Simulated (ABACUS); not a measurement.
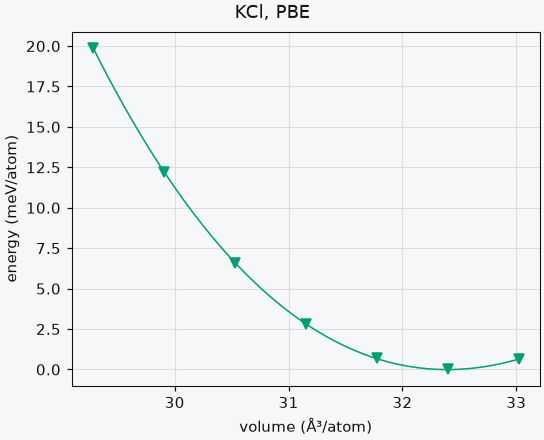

Plotted: energy against volume for KCl, space group Fm-3m (No. 225).

The given structure:
```cif
data_structure
_symmetry_space_group_name_H-M 'P 1'
_symmetry_Int_Tables_number 1
_cell_length_a 4.4498
_cell_length_b 4.4498
_cell_length_c 4.4498
_cell_angle_alpha 60.000
_cell_angle_beta 60.000
_cell_angle_gamma 60.000
_cell_volume 62.30
loop_
_atom_site_label
_atom_site_type_symbol
_atom_site_fract_x
_atom_site_fract_y
_atom_site_fract_z
_atom_site_occupancy
K1 K 0.00000 0.00000 0.00000 1
Cl1 Cl 0.50000 0.50000 0.50000 1
```

Computed with ABACUS 3.10.1: DFT in plane waves or numerical atomic orbitals with pseudopotentials, no spin polarisation; energies at scaled volumes of the given cell, shape and fractions fixed, counted from the fit's minimum, third-order Birch-Murnaghan fit. Level: PBE.

- k mesh: 7×7×7
- occupations: Fermi–Dirac
- smearing width: 0.05 eV
- potentials: PseudoDojo NC SR 0.4.1 PBE standard
- wave cutoff: 1361 eV
- density cutoff: 5442 eV
- program settings: basis DZP

This calculation gives: equilibrium volume 32.39 Å³/atom and bulk modulus 17.7 GPa.

Now the level changes from PBE to PBEsol. Predict the effect.

The equilibrium volume falls from 32.39 to 30.47 Å³/atom (−5.9 %) and the bulk modulus rises from 17.7 to 19.7 GPa (+11 %).

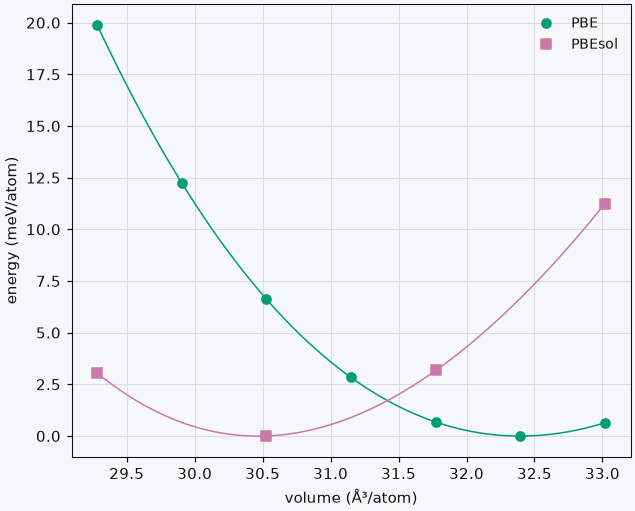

The two results together.

For both, limits of the calculation: home made orbitals.

V0 and the bulk modulus come from third-order Birch–Murnaghan fits.

Wall-clock times with 2 atoms in the input, where recorded: PBEsol equation of state (4 runs), 5.9 to 7.7 s each on 4 MPI ranks of Intel Xeon Platinum 8488C (Sapphire Rapids); PBE equation of state (8 runs), 6.5 to 49 s each on 4 MPI ranks of AMD EPYC 7B13 (Zen 3). Launch command of the longest: `OMP_NUM_THREADS=1 mpirun -np 4 abacus > log`. The times give a sense of scale, and aren't a controlled comparison. The hosts were shared with other jobs, which can slow a run.
